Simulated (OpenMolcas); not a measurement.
# C4F6 (SMILES FC1=C(F)C(F)(F)C1(F)F): a chain of runs, part 3 of 3

OpenMolcas 26.06.

## (6) The energy along one coordinate at MC-PDFT[tPBE](2,2)/ANO-R1 (sfX2C, RICD fitting) (run 5)

Input file step5.input:

```
* C4F6 MC-PDFT
>>> EXPORT MOLCAS_PRINT=2
>>> COPY $CurrDir/step2.RasOrb $Project.RasOrb
>>> ForEach K in (1, 2, 3, 4, 5, 6, 7, 8, 9)

&GATEWAY
 Coord=$CurrDir/point$K.xyz
 Basis=ANO-R1
 Group=NoSym
 RICD

&SEWARD

&RASSCF
 FileOrb=$Project.RasOrb
 Spin=1
 Nactel=2 0 0
 Inactive=38
 Ras2=2
 OrbListing=Nothing
 OrbAppear=Compact

&MCPDFT
 KSDFT=T:PBE
>>> EndDo
```

Launch:

```bash
$ export MOLCAS_MEM=1860
$ pymolcas step5.input > step5.log
```

Log:

```text
--- Start Module: gateway ---

                                              &GATEWAY

                       available to each process: 1.9 GB of memory, 1 thread

++    Symmetry information:
      ---------------------

                    Character Table for C1

                             E
                    a        1  x, y, xy, Rz, z, xz, Ry, yz, Rx, I
--

++    Basis set information:
      ----------------------

      Basis set label: F.ANO-R...3S2P1D.

      Electronic valence basis set:
      ------------------
      Associated Effective Charge   9.000000 au
      Associated Actual Charge      9.000000 au
      Nuclear Model: Finite nucleus - Gaussian distribution
        Gaussian exponent, Xi/bohr**(-2):  5.35469E+08

      Shell  nPrim  nBasis  Cartesian Spherical Contaminant
         s      13       3        X
         p       8       2        X
         d       4       1                 X

      Basis set label: C.ANO-R...3S2P1D.

      Electronic valence basis set:
      ------------------
      Associated Effective Charge   6.000000 au
      Associated Actual Charge      6.000000 au
      Nuclear Model: Finite nucleus - Gaussian distribution
        Gaussian exponent, Xi/bohr**(-2):  6.80775E+08

      Shell  nPrim  nBasis  Cartesian Spherical Contaminant
         s      12       3        X
         p       7       2        X
         d       3       1                 X

      Basis set label: F.ANO-R...3S2P1D.

      Electronic valence basis set:
      ------------------
      Associated Effective Charge   9.000000 au
      Associated Actual Charge      9.000000 au
      Nuclear Model: Finite nucleus - Gaussian distribution
        Gaussian exponent, Xi/bohr**(-2):  5.35469E+08

      Shell  nPrim  nBasis  Cartesian Spherical Contaminant
         s      13       3        X
         p       8       2        X
         d       4       1                 X

      Basis set label: C.ANO-R...3S2P1D.

      Electronic valence basis set:
      ------------------
      Associated Effective Charge   6.000000 au
      Associated Actual Charge      6.000000 au
      Nuclear Model: Finite nucleus - Gaussian distribution
        Gaussian exponent, Xi/bohr**(-2):  6.80775E+08

      Shell  nPrim  nBasis  Cartesian Spherical Contaminant
         s      12       3        X
         p       7       2        X
         d       3       1                 X

      Basis set label: F.ANO-R...3S2P1D.

      Electronic valence basis set:
      ------------------
      Associated Effective Charge   9.000000 au
      Associated Actual Charge      9.000000 au
      Nuclear Model: Finite nucleus - Gaussian distribution
        Gaussian exponent, Xi/bohr**(-2):  5.35469E+08

      Shell  nPrim  nBasis  Cartesian Spherical Contaminant
         s      13       3        X
         p       8       2        X
         d       4       1                 X

      Basis set label: C.ANO-R...3S2P1D.

      Electronic valence basis set:
      ------------------
      Associated Effective Charge   6.000000 au
      Associated Actual Charge      6.000000 au
      Nuclear Model: Finite nucleus - Gaussian distribution
        Gaussian exponent, Xi/bohr**(-2):  6.80775E+08

      Shell  nPrim  nBasis  Cartesian Spherical Contaminant
         s      12       3        X
         p       7       2        X
         d       3       1                 X

      Basis set label: F.ANO-R...3S2P1D.

      Electronic valence basis set:
      ------------------
      Associated Effective Charge   9.000000 au
      Associated Actual Charge      9.000000 au
      Nuclear Model: Finite nucleus - Gaussian distribution
        Gaussian exponent, Xi/bohr**(-2):  5.35469E+08

      Shell  nPrim  nBasis  Cartesian Spherical Contaminant
         s      13       3        X
         p       8       2        X
         d       4       1                 X
--

++    Molecular structure info:
      -------------------------

                    ************************************************
                    **** Cartesian Coordinates / bohr, angstrom ****
                    ************************************************

     Center  Label                x              y              z                     x              y              z
        1      F1              -0.139197      -4.149300       1.351196             -0.073660      -2.195715       0.715022
        2      C2              -0.165427      -2.097218       0.523511             -0.087540      -1.109800       0.277030
        3      C3              -1.145798      -1.017655      -1.533399             -0.606330      -0.538520      -0.811440
[... 6 lines of this table left out ...]
       10      F10              3.495956       0.376604       1.653057              1.849980       0.199290       0.874760

                    ***************************************
                    *    InterNuclear Distances / bohr    *
                    ***************************************

               1 F1            2 C2            3 C3            4 F4            5 C5            6 F6
    1 F1       0.000000
    2 C2       2.212869        0.000000
    3 C3       4.375081        2.521401        0.000000
    4 F4       5.825618        4.600409        2.458442        0.000000
[... 5 lines of this table left out ...]
   10 F10      5.812853        4.560854        5.800287        8.147144        4.637396        6.531008

               7 F7            8 C8            9 F9           10 F10
    7 F7       0.000000
    8 C8       4.637358        0.000000
    9 F9       6.530878        2.532798        0.000000
   10 F10      5.093498        2.532768        4.087663        0.000000

[... 110 lines left out ...]
      Nuclear repulsion energy =  602.80117962
[... 89 lines left out ...]
      printout of CI-coefficients larger than  0.05 for root  1
[... 9 lines left out ...]
      *                                                    Final results                                                     *
[... 19 lines left out ...]
::    RASSCF root number  1 Total energy:   -748.87190863
[... 90 lines left out ...]
      Spin density orbitals for root   1 are written to the SPDORB.1 file
[... 117 lines left out ...]
      Total MCPDFT energy for state   1                                  -751.40470880
[... 349 lines left out ...]
      Convergence after 12 iterations
[... 12 lines left out ...]
      conf/sym  11     Coeff  Weight
[... 14 lines left out ...]
      RASSCF energy for state  1                   -748.89433254
[... 42 lines left out ...]
      Dipole Moment (debye):
[... 116 lines left out ...]
      Wave function energy weight                0.00
[... 332 lines left out ...]
      Nuclear repulsion energy =  591.99627582
[... 89 lines left out ...]
      printout of CI-coefficients larger than  0.05 for root  1
[... 9 lines left out ...]
      *                                                    Final results                                                     *
[... 19 lines left out ...]
::    RASSCF root number  1 Total energy:   -748.88408952
[... 90 lines left out ...]
      Spin density orbitals for root   1 are written to the SPDORB.1 file
[... 117 lines left out ...]
      Total MCPDFT energy for state   1                                  -751.41562974
[... 347 lines left out ...]
      Convergence after 13 iterations
[... 12 lines left out ...]
      conf/sym  11     Coeff  Weight
[... 14 lines left out ...]
      RASSCF energy for state  1                   -748.84788910
[... 42 lines left out ...]
      Dipole Moment (debye):
[... 116 lines left out ...]
      Wave function energy weight                0.00
[... 231 lines left out ...]
      Dipole Moment (debye):
[... 117 lines left out ...]
      Wave function energy weight                0.00
[... 330 lines left out ...]
      Nuclear repulsion energy =  569.64058169
[... 89 lines left out ...]
      printout of CI-coefficients larger than  0.05 for root  1
[... 9 lines left out ...]
      *                                                    Final results                                                     *
[... 19 lines left out ...]
::    RASSCF root number  1 Total energy:   -748.75831117
[... 91 lines left out ...]
      Spin density orbitals for root   1 are written to the SPDORB.1 file
[... 117 lines left out ...]
      Total MCPDFT energy for state   1                                  -751.25730648
[... 347 lines left out ...]
      Convergence after 11 iterations
[... 12 lines left out ...]
      conf/sym  11     Coeff  Weight
[... 14 lines left out ...]
      RASSCF energy for state  1                   -748.73801305
[... 42 lines left out ...]
      Dipole Moment (debye):
[... 117 lines left out ...]
      Wave function energy weight                0.00
[... 330 lines left out ...]
      Nuclear repulsion energy =  553.20157935
[... 89 lines left out ...]
      printout of CI-coefficients larger than  0.05 for root  1
[... 9 lines left out ...]
      *                                                    Final results                                                     *
[... 19 lines left out ...]
::    RASSCF root number  1 Total energy:   -748.73133954
[... 91 lines left out ...]
      Spin density orbitals for root   1 are written to the SPDORB.1 file
[... 117 lines left out ...]
      Total MCPDFT energy for state   1                                  -751.20691974
[... 347 lines left out ...]
      Convergence after  8 iterations
[... 12 lines left out ...]
      conf/sym  11     Coeff  Weight
[... 14 lines left out ...]
      RASSCF energy for state  1                   -748.73019536
[... 42 lines left out ...]
      Dipole Moment (debye):
[... 29 lines left out ...]
      Natural Bond Order analysis for root number:  1

++    Natural Bond Order analysis
      ---------------------------
      Based on LoProp computed density
      -------------------------------------------------------------------------------------
      Atom A       Atom B       Bond Order
        C5           C8             0.786
      -------------------------------------------------------------------------------------
      NBO located      1.573 electrons involved in    1 bonds.
      NBO located      1.000 non-bonded electrons on atom F1
      NBO located      1.001 non-bonded electrons on atom F1
      NBO located      1.013 non-bonded electrons on atom F1
      NBO located      0.998 non-bonded electrons on atom C2
      NBO located      0.998 non-bonded electrons on atom C3
      NBO located      1.000 non-bonded electrons on atom F4
      NBO located      0.994 non-bonded electrons on atom C5
      NBO located      1.000 non-bonded electrons on atom F6
      NBO located      1.003 non-bonded electrons on atom F6
      NBO located      1.000 non-bonded electrons on atom F7
      NBO located      0.993 non-bonded electrons on atom C8
      NBO located      1.000 non-bonded electrons on atom F9
      NBO located      1.000 non-bonded electrons on atom F10
      NBO located      0.995 non-bonded electrons on atom F10
      NBO located      0.990 non-bonded electrons on atom F10
      The remaining   25.591 electrons are to be considered as diffuse
--

--

      Average orbitals are written to the RASORB file
      Natural orbitals for root   1 are written to the RASORB.1 file
      Spin density orbitals for root   1 are written to the SPDORB.1 file

--- Stop Module: rasscf /rc=_RC_ALL_IS_WELL_ ---
--- Module rasscf spent 14 seconds ---

--- Start Module: mcpdft ---

                                              &MCPDFT

                       available to each process: 1.9 GB of memory, 1 thread

 ###############################################################################
 ###    WARNING: Deprecation warning: KSDF should be replaced                ###
 ###    with FUNC keyword                                                    ###
 ###############################################################################

++    Wave function specifications:
      -----------------------------

      Number of closed shell electrons          76
      Number of electrons in active shells       2
      Max number of holes in RAS1 space          0
      Max nr of electrons in RAS3 space          0
      Number of inactive orbitals               38
      Number of active orbitals                  2
      Number of secondary orbitals             100
      Spin quantum number                      0.0
      State symmetry                             1
      Number of CSFs                             3
      Number of RASSCF root(s) available         1
--

++    Orbital specifications:
      -----------------------

      Symmetry species                           1
                                                 a
      Frozen orbitals                            0
      Inactive orbitals                         38
      Active orbitals                            2
      RAS1 orbitals                              0
      RAS2 orbitals                              2
      RAS3 orbitals                              0
      Secondary orbitals                       100
      Deleted orbitals                           0
      Number of basis functions                140
--

++    MCPDFT specifications:
      ----------------------

      Cholesky decomposition                     On
      Type of calculation                        MC-PDFT
      On-Top Functional                          T:PBE
      Exchange scaling factor                    1.00
      Correlation scaling factor                 1.00
      Wave function energy weight                0.00
--

      Numerical integration parameters
      --------------------------------
      Radial quadrature type:                         MHL
      Size of radial grid:                            75
      Lebedev angular grid:                           29
      Angular grid pruned with the crowding factor:  3.00E+00
                                 and fading factor:  6.00E+00
      Screening threshold for integral computation:   1.00E-11
      Radial quadrature accuracy:                     1.00E-25
      Maximum batch size:                             128
      AO values are stored on disk

++    DFT functional specifications:
      ------------------------------
      Using Libxc version: 6.2.2
      Please cite the following reference:
      S. Lehtola, C. Steigemann, M. J.T. Oliveira, and M. A.L. Marques.,  SoftwareX 7, 1–5 (2018) doi:10.1016/j.softx.2017.11.002

      * Perdew, Burke & Ernzerhof
        - J. P. Perdew, K. Burke, and M. Ernzerhof.,  Phys. Rev. Lett. 77, 3865 (1996) doi:10.1103/PhysRevLett.77.3865
        - J. P. Perdew, K. Burke, and M. Ernzerhof.,  Phys. Rev. Lett. 78, 1396 (1997) doi:10.1103/PhysRevLett.78.1396
      * Perdew, Burke & Ernzerhof
        - J. P. Perdew, K. Burke, and M. Ernzerhof.,  Phys. Rev. Lett. 77, 3865 (1996) doi:10.1103/PhysRevLett.77.3865
        - J. P. Perdew, K. Burke, and M. Ernzerhof.,  Phys. Rev. Lett. 78, 1396 (1997) doi:10.1103/PhysRevLett.78.1396
--
   File JOBOLD not found -- use JOBIPH.
      The MO-coefficients are taken from the file:
      JOBIPH
 Reference MC-SCF energies taken from JOBIPH

++    MC-PDFT RESULTS, STATE 0001
      ---------------------------

      MCSCF reference energy                                             -748.73019536

      Integrated total density:                                                 78.000
      Integrated alpha density before functional transformation:                39.000
      Integrated  beta density before functional transformation:                39.000
      Integrated alpha density  after functional transformation:                39.995
      Integrated  beta density  after functional transformation:                38.005
      Integrated alpha tau     before functional transformation:                 0.000
      Integrated  beta tau     before functional transformation:                 0.000
      Integrated alpha tau      after functional transformation:                 0.000
      Integrated  beta tau      after functional transformation:                 0.000
      NOTE:
      Densities after transformation are intermediate quantities
      and should not be interpreted as real spin densities

      Exchange energy scaling factor                                          1.000000
      Correlation energy scaling factor                                       1.000000

      Integrated alpha exchange energy                                      -41.294691
      Integrated beta  exchange energy                                      -39.976943
      Integrated  correlation   energy                                       -2.700829

      Nuclear Repulsion energy                                            543.37969093
      CASSCF contribution energy                                         -667.23168976
      On-top energy                                                       -83.97246291

      Total MCPDFT energy for state   1                                  -751.20415267
--

::    MCPDFT root number  1 Total energy:   -751.20415267

--- Stop Module: mcpdft /rc=_RC_ALL_IS_WELL_ ---
--- Module mcpdft spent 4 seconds ---

>>> END FOREACH

.##################.
.# Happy landing! #.
.##################.

    Timing: Wall=346.67 User=333.96 System=11.25
```

Wall time 5.8 min (1 thread of Intel Xeon Platinum 8259CL at 2.50GHz (Skylake/Cascade Lake), shared host); peak memory 0.12 GiB.

The scan, from its lowest point:

| C2–F1 (Å) | energy (kJ/mol) |
| --- | --- |
| 1.171 | 58.0 |
| 1.301 | 0.0 |
| 1.431 | 29.3 |
| 1.626 | 133.1 |
| 1.886 | 289.1 |
| 2.212 | 445.0 |
| 2.602 | 541.1 |
| 3.122 | 577.3 |
| 3.903 | 584.5 |

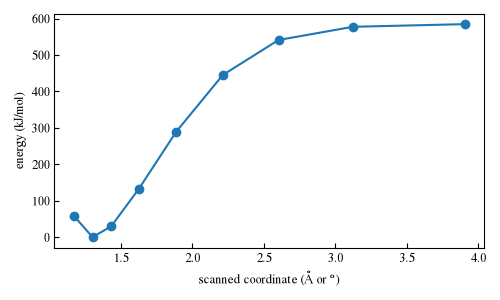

Energy along the scan.

## (7) Outcome

This closing draws on all 3 parts.

```
                                                   quantity          value
                             run 1, HF/ANO-R0: total energy  -747.90020 Eh
                            run 1, HF/ANO-R0: dipole moment         0.61 D
                              run 1, HF/ANO-R0: HOMO energy      -10.89 eV
                              run 1, HF/ANO-R0: LUMO energy        4.13 eV
                            run 1, HF/ANO-R0: HOMO–LUMO gap       15.02 eV
                    run 2, CASSCF(2,2)/ANO-R1: total energy  -748.89433 Eh
  run 2, CASSCF(2,2)/ANO-R1: dipole moment (CASSCF density)         1.54 D
       run 3, CASPT2(2,2)/ANO-R1: lowest energy of the scan  -750.52610 Eh
    run 4, SC-NEVPT2(2,2)/ANO-R1: lowest energy of the scan  -750.52372 Eh
run 5, MC-PDFT[tPBE](2,2)/ANO-R1: lowest energy of the scan  -751.42679 Eh
```

In words: Mulliken charges (run 1, HF/ANO-R0) run from -0.14 on F6 to +0.28 on C5.
